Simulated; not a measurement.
# BaTiO3: from the listed structure to its properties

This session takes BaTiO3 and sets out to relax cell and atoms, compute bands, density of states and charges and locate the band edges and the effective masses.

Method: DFT r2SCAN, scalar-relativistic, plane waves, PAW.

## (1) The starting structure

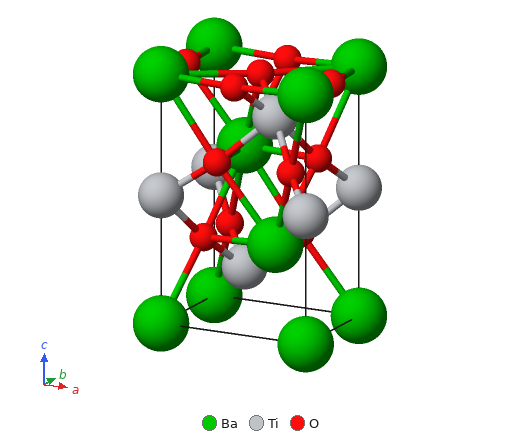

Start, viewed slightly off an axis; barium green, titanium light grey, oxygen red. Atoms on the faces are drawn again on the opposite ones. The cell drawn here is the conventional one.

As a file:

```cif
data_structure
_symmetry_space_group_name_H-M 'R3m:H'
_symmetry_Int_Tables_number 160
_cell_length_a 5.6553
_cell_length_b 5.6553
_cell_length_c 6.9532
_cell_angle_alpha 90.000
_cell_angle_beta 90.000
_cell_angle_gamma 120.000
_cell_volume 192.59
loop_
_atom_site_label
_atom_site_type_symbol
_atom_site_symmetry_multiplicity
_atom_site_Wyckoff_symbol
_atom_site_fract_x
_atom_site_fract_y
_atom_site_fract_z
_atom_site_occupancy
Ba1 Ba 3 a 0.00000 0.00000 0.00000 1
Ti1 Ti 3 a 0.33333 0.66667 0.18067 1
O1 O 9 b 0.17003 0.34007 0.32157 1
```

Source of the structure: the Crystallography Open Database.

## (2) A first look at the start

The input, input.yaml:

```yaml
crystal:
  lattice:
    - [2.8276681575, 1.6325549719, 2.317731608]
    - [-2.8276681575, 1.6325549719, 2.317731608]
    - [0.0, -3.2651099438, 2.317731608]
  atoms:
    - { symbol: Ba, position: [0.0, 0.0, 0.0] }
    - { symbol: Ti, position: [0.514, 0.514, 0.514], spin: 1.0 }
    - { symbol: O, position: [0.4916, 0.4916, 0.9815] }
    - { symbol: O, position: [0.4916, 0.9815, 0.4916] }
    - { symbol: O, position: [0.9815, 0.4916, 0.4916] }
basis:
  ecutwfc: 500
kpoints:
  mp_grid: { grid: [6, 6, 6] }
hamiltonian:
  xc: r2scan
scf:
  occupations: { method: gaussian, width: 0.1 }
  lower_state_search: "off"
output:
  forces: true
  stress: true
  eigenvalues: true
  populations: true
magnetization:
  spin_polarized: true
```

Run with:

```sh
> dft run input.yaml --threads 1 --pin off --max-ram 2560MiB --backend cpu --events-out ev --progress --plain --runs-dir out
```

Standard output (excerpt; [...] marks lines left out):

```text
Warning: RAYON_NUM_THREADS=1 ignored (pool sized by the plan → 1); use --threads N
[...]
Pseudopotentials: kind: paw
Pseudopotential: Ba, paw, valence charge 10, recommended cutoff 500 eV (meta_gga), Ba.paw
Pseudopotential: Ti, paw, valence charge 12, recommended cutoff 500 eV (meta_gga), Ti.paw
Pseudopotential: O, paw, valence charge 6, recommended cutoff 500 eV (meta_gga), O.paw
Functional definition: r2SCAN
[...]
Crystal: 5 atoms, lattice volume = 64.196 Å³
Basis set: ecut = 500 eV, 1647 PW (Γ), exchange–correlation on 120×120×120 points (64 copies of the dense FFT grid, shifted against one another)
Bands: 26, of which v1, the nominal top of the filled ones, is band 20 counted from 1 (19 counted from 0)
Symmetry: 6 space group operations
Space group: R3m (ITA 160), of the structure as read, at distance tolerance 4.0e-5 Å
[...]
WARN: the starting moments were not kept: the SCF closed with an absolute magnetisation of 1.7e-6 μB, where they sum to 1 μB in size (1 site). That is at most 0.1 of that sum. Measured as dr2_m measures the in/out step, that magnetisation stands 4.3e-13 eV from none, at or under the [...]
E sigma→0 (E₀):  -10183.830682 eV
Fermi energy:    11.305835 eV
[...]
--- Forces (eV/Å), atoms counted from 1 ---
  atom   1  Ba     0.00000000    -0.00000000     0.08863331
  atom   2  Ti     0.00000000     0.00000000    -0.01247207
  atom   3  O      0.00000000    -0.10390567    -0.02542692
  atom   4  O     -0.08998495     0.05195284    -0.02542692
  atom   5  O      0.08998495     0.05195284    -0.02542692
[...]
--- Stress (GPa, compression-positive) ---
        1.928713      -0.000000      -0.000000
       -0.000000       1.928713      -0.000000
       -0.000000      -0.000000       1.770788
  P = ⅓ Tr σ = 1.8761 GPa (18.761 kbar)
--- Band table (eV; the first three rows and the last of 64) ---
[... band rows left out ...]
[...]
--- Löwdin populations: 5 sites ---
  site symbol       q [e]    m [muB]
     0     Ba      8.2160     0.0000
     1     Ti     10.7154     0.0000
     2      O      6.9098    -0.0000
     3      O      6.9098    -0.0000
     4      O      6.9098    -0.0000
  spilling = 0.008479 (of n_electrons = 40.000000)
```

It took 23 s on 1 thread of an x86-64 CPU, shared host; peak memory 0.53 GiB.

Site by site:

```csv
atom,Löwdin electrons
Ba1,8.22
Ti2,10.72
O3,6.91
O4,6.91
O5,6.91
```

The Löwdin counts miss 0.34 of the 40 electrons, which the atomic orbitals do not span, so they are no charges.

The probe gives pressure 1.9 GPa, largest force 0.11 eV/Å, gap on this mesh 2.77 eV.

## (3) Full relaxation

The input, input.yaml:

```yaml
crystal:
  lattice:
    - [2.8276681575, 1.6325549719, 2.317731608]
    - [-2.8276681575, 1.6325549719, 2.317731608]
    - [0.0, -3.2651099438, 2.317731608]
  atoms:
    - { symbol: Ba, position: [0.0, 0.0, 0.0] }
    - { symbol: Ti, position: [0.514, 0.514, 0.514] }
    - { symbol: O, position: [0.4916, 0.4916, 0.9815] }
    - { symbol: O, position: [0.4916, 0.9815, 0.4916] }
    - { symbol: O, position: [0.9815, 0.4916, 0.4916] }
basis:
  ecutwfc: 500
kpoints:
  mp_grid: { grid: [6, 6, 6] }
hamiltonian:
  xc: r2scan
scf:
  occupations: { method: gaussian, width: 0.02 }
output:
  forces: true
  stress: true
  eigenvalues: true
relax:
  adjacent_minimum: "off"
  f_tol: 0.005
  max_steps: 80
  cell: { stress_tol: 0.05 }
```

Run with:

```sh
> dft run input.yaml --threads 1 --pin off --max-ram 2560MiB --backend cpu --events-out ev --progress --plain --runs-dir out
```

Standard output:

```text
Warning: RAYON_NUM_THREADS=1 ignored (pool sized by the plan → 1); use --threads N
Engine: dft, x86_64-unknown-linux-gnu
[... 5 set-up lines as earlier in the session ...]
  parameter k0 = 0.174
  parameter k1 = 0.065
  parameter a1 = 4.9479
  exchange = r2scan_x(k0 = k0, k1 = k1, a1 = a1)
  correlation = r2scan_c
Crystal: 5 atoms, lattice volume = 64.196 Å³
Basis set: ecut = 500 eV, 1647 PW (Γ), exchange–correlation on 120×120×120 points (64 copies of the dense FFT grid, shifted against one another)
Bands: 25, of which v1, the nominal top of the filled ones, is band 20 counted from 1 (19 counted from 0)
[... 2 set-up lines as earlier in the session ...]
k-points: 32 of 216 (time reversal used)
Non-local potential: Ba, projectors of the file, l = 0: 3, l = 1: 2, l = 2: 2, l = 3: 2
Non-local potential: Ti, projectors of the file, l = 0: 3, l = 1: 2, l = 2: 3, l = 3: 1
Non-local potential: O, projectors of the file, l = 0: 2, l = 1: 2, l = 2: 1
PAW form: soft (Blöchl's): semilocal exchange-correlation on the pseudo side does not see the compensation charge
PAW frozen core: Ba, regenerated for the run's functional (the file was generated under x = pbe(κ = 0.804, μ = 0.2195149727645171), c = pbe(β = 0.06672455060314922))
PAW frozen core: Ti, regenerated for the run's functional (the file was generated under x = pbe(κ = 0.804, μ = 0.2195149727645171), c = pbe(β = 0.06672455060314922))
PAW frozen core: O, regenerated for the run's functional (the file was generated under x = pbe(κ = 0.804, μ = 0.2195149727645171), c = pbe(β = 0.06672455060314922))
PAW one-centre angular grid: Ba, 302 points (default); XC on 160 Gauss nodes
PAW one-centre angular grid: Ti, 590 points (default); XC on 160 Gauss nodes
PAW one-centre angular grid: O, 302 points (default); XC on 160 Gauss nodes
Initial density: superposition of atomic densities (neutral atoms: chi_scale 0, normalization atom), corrected by the library's trained network
Initial wavefunctions: pseudopotential atomic-orbital guess
Functional: x = r2scan, c = r2scan; τ floored in thin density (d = 2e-4 eV/Å³)
SCF iter   1: F=—  HF=-10183.728019 eV  |F-HF|=—  |Δ(HF+E_count)|=         —  Δρ=2.09e-2  dr2=3.50e-1  dr2_τ=2.49e-1  ethr=1.77e-3  ⟨swp⟩=6.5  Hψ=4109  notcnv=0
preconditioner: auto → Resta (q_TF=auto, 2.521 Å⁻¹)  ε∞=4.9  [insulator: Δε(μ)=3.230 eV  Ē_g=13.207 eV  σ=0.020 eV  W_gap=1.00  n_scr=18 (ndim 8)  ℏωp=26.2 eV  f_vac=0.000  D(μ)=0.00/eV (n_scr^D=0)  ε∞_Penn≈4.9]
SCF iter   2: F=—  HF=-10183.837477 eV  |F-HF|=—  |Δ(HF+E_count)|=   1.09e-1  Δρ=1.07e-2  dr2=4.45e-2  dr2_τ=1.89e-2  ethr=8.76e-4  ⟨swp⟩=3.5  Hψ=1805  notcnv=0  defer=32
SCF iter   3: F=—  HF=-10183.831542 eV  |F-HF|=—  |Δ(HF+E_count)|=   5.93e-3  Δρ=3.58e-3  dr2=5.48e-3  dr2_τ=4.12e-4  ethr=1.11e-4  ⟨swp⟩=2.2  Hψ=1192  notcnv=0  defer=32
SCF iter   4: F=—  HF=-10183.830816 eV  |F-HF|=—  |Δ(HF+E_count)|=   7.26e-4  Δρ=1.46e-3  dr2=9.38e-4  dr2_τ=1.50e-4  ethr=1.37e-5  ⟨swp⟩=2.0  Hψ=1409  notcnv=0  defer=32
SCF iter   5: F=—  HF=-10183.830679 eV  |F-HF|=—  |Δ(HF+E_count)|=   1.37e-4  Δρ=3.20e-4  dr2=4.91e-5  dr2_τ=4.06e-6  ethr=2.35e-6  ⟨swp⟩=2.7  Hψ=1222  notcnv=0  defer=32
SCF iter   6: F=—  HF=-10183.830682 eV  |F-HF|=—  |Δ(HF+E_count)|=   3.36e-6  Δρ=8.13e-5  dr2=5.01e-6  dr2_τ=2.97e-7  ethr=1.23e-7  ⟨swp⟩=2.2  Hψ=1168  notcnv=0  defer=32
SCF iter   7: F=-10183.830682 eV  HF=-10183.830682 eV  |F-HF|=1.73e-8  |Δ(HF+E_count)|=   4.97e-7  Δρ=6.65e-6  dr2=1.56e-8  dr2_τ=5.42e-9  ethr=2.50e-10  ⟨swp⟩=8.6  Hψ=4237  notcnv=0
SCF 1 converged in 7 iterations: F = -10183.830682 eV  dr2 = 1.56e-8
relax step   1: F+E_penalty+E_count = -10183.83068197 eV  Δ(F+E_penalty+E_count) = +0.000e0 eV  max|allowed force component| = 1.039e-1 eV/Å  Δτ_max = 0.0000 Å  P = +1.876 GPa  Ω = 64.196 Å³  (7 SCF iters, dr2 threshold 1.00e-7 eV, accepted)
Crystal: 5 atoms, lattice volume = 64.971 Å³
Initial density: handed on by an earlier stage of this run
Initial wavefunctions: those handed on with the density
iter 1 solved again at ethr=1.62e-5 eV; its pass at ethr=3.10e-3 eV (dr2=6.47e-3 eV) is discarded
SCF iter   1: F=—  HF=-10183.816810 eV  |F-HF|=—  |Δ(HF+E_count)|=         —  Δρ=2.50e-3  dr2=6.53e-3  dr2_τ=2.95e-2  ethr=1.62e-5  ⟨swp⟩=1.3  Hψ=4166  notcnv=0
preconditioner: auto → Resta (q_TF=auto, 2.516 Å⁻¹)  ε∞=5.2  [insulator: Δε(μ)=2.744 eV  Ē_g=12.728 eV  σ=0.020 eV  W_gap=1.00  n_scr=18 (ndim 8)  ℏωp=26.1 eV  f_vac=0.000  D(μ)=0.00/eV (n_scr^D=0)  ε∞_Penn≈5.2]
SCF iter   2: F=—  HF=-10183.833125 eV  |F-HF|=—  |Δ(HF+E_count)|=   1.63e-2  Δρ=1.30e-3  dr2=1.99e-3  dr2_τ=7.04e-5  ethr=1.62e-5  ⟨swp⟩=2.0  Hψ=1472  notcnv=0
SCF iter   3: F=—  HF=-10183.832697 eV  |F-HF|=—  |Δ(HF+E_count)|=   4.28e-4  Δρ=9.13e-4  dr2=5.65e-4  dr2_τ=6.84e-5  ethr=4.97e-6  ⟨swp⟩=2.0  Hψ=1344  notcnv=0
SCF iter   4: F=—  HF=-10183.832632 eV  |F-HF|=—  |Δ(HF+E_count)|=   6.52e-5  Δρ=3.08e-4  dr2=5.30e-5  dr2_τ=5.06e-6  ethr=1.41e-6  ⟨swp⟩=2.0  Hψ=1246  notcnv=0
SCF iter   5: F=—  HF=-10183.832644 eV  |F-HF|=—  |Δ(HF+E_count)|=   1.20e-5  Δρ=8.96e-5  dr2=3.80e-6  dr2_τ=5.80e-7  ethr=1.33e-7  ⟨swp⟩=2.0  Hψ=1122  notcnv=0
SCF iter   6: F=-10183.832645 eV  HF=-10183.832645 eV  |F-HF|=7.08e-8  |Δ(HF+E_count)|=   1.24e-6  Δρ=2.33e-5  dr2=2.41e-7  dr2_τ=2.76e-8  ethr=1.25e-9  ⟨swp⟩=3.0  Hψ=3388  notcnv=0
SCF 2 converged in 6 iterations: F = -10183.832645 eV  dr2 = 2.41e-7
relax step   2: F+E_penalty+E_count = -10183.83264486 eV  Δ(F+E_penalty+E_count) = -1.963e-3 eV  max|allowed force component| = 2.444e-1 eV/Å  Δτ_max = 0.0387 Å  P = -0.081 GPa  Ω = 64.971 Å³  energy of the carried Pulay correction = -3.312e-4 eV  (6 SCF iters, dr2 threshold 5.00e-7 eV, accepted)
Crystal: 5 atoms, lattice volume = 64.918 Å³
iter 1 solved again at ethr=7.48e-6 eV; its pass at ethr=3.10e-3 eV (dr2=2.99e-3 eV) is discarded
SCF iter   1: F=—  HF=-10183.829581 eV  |F-HF|=—  |Δ(HF+E_count)|=         —  Δρ=2.01e-3  dr2=2.93e-3  dr2_τ=2.25e-2  ethr=7.48e-6  ⟨swp⟩=2.1  Hψ=3744  notcnv=0
preconditioner: auto → Resta (q_TF=auto, 2.517 Å⁻¹)  ε∞=5.2  [insulator: Δε(μ)=2.780 eV  Ē_g=12.739 eV  σ=0.020 eV  W_gap=1.00  n_scr=18 (ndim 8)  ℏωp=26.1 eV  f_vac=0.000  D(μ)=0.00/eV (n_scr^D=0)  ε∞_Penn≈5.2]
SCF iter   2: F=—  HF=-10183.835810 eV  |F-HF|=—  |Δ(HF+E_count)|=   6.23e-3  Δρ=1.06e-3  dr2=8.16e-4  dr2_τ=3.88e-5  ethr=7.33e-6  ⟨swp⟩=2.0  Hψ=1546  notcnv=0
SCF iter   3: F=—  HF=-10183.835716 eV  |F-HF|=—  |Δ(HF+E_count)|=   9.40e-5  Δρ=8.44e-4  dr2=4.85e-4  dr2_τ=5.33e-5  ethr=2.04e-6  ⟨swp⟩=2.0  Hψ=1344  notcnv=0
SCF iter   4: F=—  HF=-10183.835637 eV  |F-HF|=—  |Δ(HF+E_count)|=   7.90e-5  Δρ=1.48e-4  dr2=1.42e-5  dr2_τ=1.34e-6  ethr=1.21e-6  ⟨swp⟩=2.5  Hψ=1319  notcnv=0
SCF iter   5: F=—  HF=-10183.835643 eV  |F-HF|=—  |Δ(HF+E_count)|=   6.30e-6  Δρ=4.91e-5  dr2=8.53e-7  dr2_τ=1.44e-7  ethr=3.55e-8  ⟨swp⟩=2.0  Hψ=1306  notcnv=0
SCF iter   6: F=-10183.835644 eV  HF=-10183.835644 eV  |F-HF|=5.84e-8  |Δ(HF+E_count)|=   4.45e-7  Δρ=1.44e-5  dr2=5.18e-8  dr2_τ=9.78e-9  ethr=1.25e-9  ⟨swp⟩=5.0  Hψ=3589  notcnv=0
SCF 3 converged in 6 iterations: F = -10183.835644 eV  dr2 = 5.18e-8
relax step   3: F+E_penalty+E_count = -10183.83564385 eV  Δ(F+E_penalty+E_count) = -2.999e-3 eV  max|allowed force component| = 1.136e-1 eV/Å  Δτ_max = 0.0232 Å  P = -0.092 GPa  Ω = 64.918 Å³  energy of the carried Pulay correction = -3.085e-4 eV  (6 SCF iters, dr2 threshold 5.00e-7 eV, accepted)
[... 9 lines left out ...]
relax step   4: F+E_penalty+E_count = -10183.83645011 eV  Δ(F+E_penalty+E_count) = -8.063e-4 eV  max|allowed force component| = 7.547e-2 eV/Å  Δτ_max = 0.0045 Å  P = +0.034 GPa  Ω = 64.915 Å³  energy of the carried Pulay correction = -3.071e-4 eV  (5 SCF iters, dr2 threshold 5.00e-7 eV, accepted)
[... 9 lines left out ...]
relax step   5: F+E_penalty+E_count = -10183.83663843 eV  Δ(F+E_penalty+E_count) = -1.883e-4 eV  max|allowed force component| = 7.336e-2 eV/Å  Δτ_max = 0.0016 Å  P = -0.016 GPa  Ω = 64.970 Å³  energy of the carried Pulay correction = -3.308e-4 eV  (5 SCF iters, dr2 threshold 3.56e-7 eV, accepted)
[... 11 lines left out ...]
relax step   6: F+E_penalty+E_count = -10183.83711865 eV  Δ(F+E_penalty+E_count) = -4.802e-4 eV  max|allowed force component| = 9.229e-3 eV/Å  Δτ_max = 0.0097 Å  P = +0.066 GPa  Ω = 65.132 Å³  energy of the carried Pulay correction = -3.995e-4 eV  (6 SCF iters, dr2 threshold 3.36e-7 eV, accepted)
[... 9 lines left out ...]
relax step   7: F+E_penalty+E_count = -10183.83712510 eV  Δ(F+E_penalty+E_count) = -6.449e-6 eV  max|allowed force component| = 1.816e-4 eV/Å  Δτ_max = 0.0007 Å  P = -0.001 GPa  Ω = 65.143 Å³  energy of the carried Pulay correction = -4.039e-4 eV  (5 SCF iters, dr2 threshold 1.48e-8 eV, accepted)
Initial wavefunctions: pseudopotential atomic-orbital guess (no wavefunctions were taken with the density)
iter 1 solved again at ethr=2.86e-8 eV; its pass at ethr=3.10e-3 eV (dr2=1.15e-5 eV) is discarded
SCF iter   1: F=—  HF=-10183.837505 eV  |F-HF|=—  |Δ(HF+E_count)|=         —  Δρ=9.92e-5  dr2=1.92e-7  dr2_τ=5.49e-7  ethr=2.86e-8  ⟨swp⟩=3.0  Hψ=6358  notcnv=0
preconditioner: auto → Resta (q_TF=auto, 2.515 Å⁻¹)  ε∞=5.1  [insulator: Δε(μ)=2.868 eV  Ē_g=12.786 eV  σ=0.020 eV  W_gap=1.00  n_scr=18 (ndim 8)  ℏωp=26.0 eV  f_vac=0.000  D(μ)=0.00/eV (n_scr^D=0)  ε∞_Penn≈5.1]
SCF iter   2: F=—  HF=-10183.837523 eV  |F-HF|=—  |Δ(HF+E_count)|=   1.77e-5  Δρ=5.04e-5  dr2=5.28e-8  dr2_τ=7.38e-7  ethr=4.79e-10  ⟨swp⟩=2.0  Hψ=1355  notcnv=0
SCF iter   3: F=—  HF=-10183.837529 eV  |F-HF|=—  |Δ(HF+E_count)|=   5.82e-6  Δρ=6.82e-6  dr2=2.19e-8  dr2_τ=5.65e-9  ethr=1.32e-10  ⟨swp⟩=2.0  Hψ=1346  notcnv=0
SCF iter   4: F=—  HF=-10183.837529 eV  |F-HF|=—  |Δ(HF+E_count)|=   1.68e-8  Δρ=8.77e-7  dr2=2.33e-10  dr2_τ=8.96e-11  ethr=5.47e-11  ⟨swp⟩=2.4  Hψ=1177  notcnv=0
SCF iter   5: F=-10183.837529 eV  HF=-10183.837529 eV  |F-HF|=2.29e-10  |Δ(HF+E_count)|=  8.00e-11  Δρ=4.70e-7  dr2=4.52e-11  dr2_τ=3.56e-11  ethr=1.00e-12  ⟨swp⟩=4.2  Hψ=2864  notcnv=0
SCF 8 converged in 5 iterations: F = -10183.837529 eV  dr2 = 4.52e-11
relax step   8: F+E_penalty+E_count = -10183.83752893 eV  Δ(F+E_penalty+E_count) = -4.038e-4 eV  max|allowed force component| = 1.668e-4 eV/Å  Δτ_max = 0.0000 Å  P = -0.004 GPa  Ω = 65.143 Å³  stress off target by 4.77e-3 GPa  SCF on the basis re-selected at this cell (its energy is not comparable with the rows above)  (5 SCF iters)
basis re-selected at this cell: Δ(F+E_penalty+E_count) = -4.038e-4 eV, ΔP = -0.003 GPa vs the last step (what re-selecting the basis moved, of the pressure what is left beyond the Pulay correction that the steps carried, after the strain that the cell walked since its last selection, with what the two solves' SCF thresholds leave and, on support functions, any second-order correction that the steps lacked; it is no measure of the basis error at this ecutwfc). This SCF's stress stands 4.77e-3 GPa from its target on what of the cell is left free (relax.cell.stress_tol is 5.00e-2 GPa) and its largest allowed force component is 1.67e-4 eV/Å (relax.f_tol is 5.00e-3 eV/Å): within both
SCF converged after 5 iterations
Free energy (F): -10183.837529 eV
Harris-Foulkes:  -10183.837529 eV  (|F-HF|=2.29e-10)
Internal energy: -10183.837529 eV  (E = F + TS)
E sigma→0 (E₀):  -10183.837529 eV
Fermi energy:    11.138001 eV
--- Per-component energies (eV) ---
  E_band       = -181.821381
  E_kinetic    = 974.149857
  E_local      = -2139.659818  (includes V_loc(G=0)·N_el)
  E_nonlocal   = 199.852255
  E_hartree    = 836.330885
  E_xc         = -475.244228
  E_vxc        = -604.268115  (∫ρ·V_xc dr)
  E_paw        = -6785.309446  (= ΣΔE_a)
  E_vpaw       = -321.425401  (= ΣTr[D̂ρ^β])
  E_aug_tail   = 0.003182  (compensation charges beyond the density's cutoff)
  E_vtau       = 36.864821  (kinetic-family band-sum trace: ∫τ·v_τ [+ j·A + Jᵃ·Aᵃ] dr)
  E_ewald      = -2793.681353
  E_core_change = -0.278864  (= ΣΔE_core)
  E_smearing   = -0.000000  (= −TS)
  E_closure    = 0.000000  (closes the sum)
  Σ components = -10183.837529   (vs F -10183.837529, Δ=0.00e0)
--- Forces (eV/Å), atoms counted from 1 ---
  atom   1  Ba     0.00000000     0.00000000    -0.00001857
  atom   2  Ti    -0.00000000     0.00000000     0.00015384
  atom   3  O     -0.00000000     0.00006135    -0.00006663
  atom   4  O      0.00005313    -0.00003067    -0.00006663
  atom   5  O     -0.00005313    -0.00003067    -0.00006663
  max |Σ_I F_I| component: 6.46e-5 eV/Å
--- Stress (GPa, compression-positive) ---
       -0.004154       0.000000       0.000000
        0.000000      -0.004154      -0.000000
        0.000000      -0.000000      -0.004774
  P = ⅓ Tr σ = -0.0044 GPa (-0.044 kbar)
--- Band table (eV; the first three rows and the last of 32) ---
  k-point 0: bands = ["-48.7866", "-23.9799", "-23.9799", "-23.9767", "-15.6198", "-8.0093", "-7.3852", "-7.3852", "-0.3900", "-0.3894", "-0.3894", "7.4738", "7.4738", "7.4796", "8.3457", "8.3457", "8.6194", "9.1580", "9.2805", "9.2805", "12.5720", "12.5720", "12.7271", "14.5776", "14.5776"]
  k-point 1: bands = ["-48.7864", "-23.9925", "-23.9794", "-23.9771", "-15.5901", "-8.0261", "-7.3779", "-7.3574", "-0.3514", "-0.3504", "-0.2986", "7.0250", "7.4048", "7.4211", "8.1047", "8.1263", "8.4651", "8.7644", "9.1674", "9.2156", "12.6088", "12.9058", "12.9375", "14.5740", "15.1952"]
  k-point 2: bands = ["-48.7860", "-24.0190", "-23.9785", "-23.9762", "-15.5294", "-8.1368", "-7.3632", "-7.2101", "-0.2730", "-0.2678", "-0.1189", "6.1939", "7.1920", "7.2101", "7.7964", "7.8091", "8.1708", "8.2972", "8.8875", "8.9559", "12.6814", "13.5094", "13.6292", "14.5592", "15.9772"]
  k-point 31: bands = ["-48.7841", "-24.0278", "-24.0278", "-24.0240", "-15.3574", "-7.1873", "-7.1713", "-7.1713", "-1.0681", "-1.0681", "-1.0578", "5.3883", "6.0348", "6.0348", "7.3554", "7.3554", "7.4060", "9.6817", "9.6817", "9.7041", "14.3785", "14.5557", "14.5557", "16.9620", "16.9620"]
--- Relaxed structure (7 steps of the walk, 7 accepted, 1 SCFs on fresh bases) ---
  F+E_penalty+E_count = -10183.83752893 eV   max|allowed force component| = 1.668e-4 eV/Å   (the final SCF, on the basis selected at the relaxed cell)
  cell:  # Å, volume = 65.1428 Å³
    - [2.8400536829361074, 1.6397057583561496, 2.3314328249837373]
    - [-2.8400536829361074, 1.6397057583561496, 2.3314328249837373]
    - [3.517489949849077e-18, -3.2794115167122992, 2.3314328249837373]
  atoms:
    - { symbol: Ba, position: [0.0027851058456586347, 0.002785105845658634, 0.0027851058456586342] }
    - { symbol: Ti, position: [0.5162478474532313, 0.5162478474532313, 0.5162478474532313] }
    - { symbol: O, position: [0.48975365459516595, 0.48975365459516595, 0.9801597375107778] }
    - { symbol: O, position: [0.48975365459516607, 0.980159737510778, 0.48975365459516607] }
    - { symbol: O, position: [0.980159737510778, 0.48975365459516607, 0.48975365459516607] }
```

It took 34 s on 1 thread of an x86-64 CPU, shared host; peak memory 0.53 GiB.

Step by step:

| step | energy from step 1 (eV/cell) | largest force component (eV/Å) | pressure (GPa) | volume (Å³) |
| --- | --- | --- | --- | --- |
| 1 | 0.0000 | 0.1039 | 1.88 | 64.20 |
| 2 | -0.0020 | 0.2444 | -0.08 | 64.97 |
| 3 | -0.0050 | 0.1136 | -0.09 | 64.92 |
| 4 | -0.0058 | 0.0755 | 0.03 | 64.91 |
| 5 | -0.0060 | 0.0734 | -0.02 | 64.97 |
| 6 | -0.0064 | 0.0092 | 0.07 | 65.13 |
| 7 | -0.0064 | 0.0002 | 0.00 | 65.14 |
| 8 | -0.0068 | 0.0002 | 0.00 | 65.14 |

Step 1 is the start. Step 8 repeats the geometry before it on a plane-wave basis chosen anew for that cell, so its energy need not be comparable with the rows above.

Lengths and angles in the start's conventional setting:

|  | before | after | change |
| --- | --- | --- | --- |
| a (Å) | 5.655 | 5.680 | +0.4 % |
| b (Å) | 5.655 | 5.680 | +0.4 % |
| c (Å) | 6.953 | 6.994 | +0.6 % |
| volume (Å³/atom) | 12.84 | 13.03 | +1.5 % |
| shortest distance (Å) | 1.876 | 1.872 | -0.2 % |
| space group (0.01 Å) | R3m | R3m | same |

The run keeps the 6 symmetry operations of the start, so it could not have lowered the symmetry.

[end of part 1 of 3]
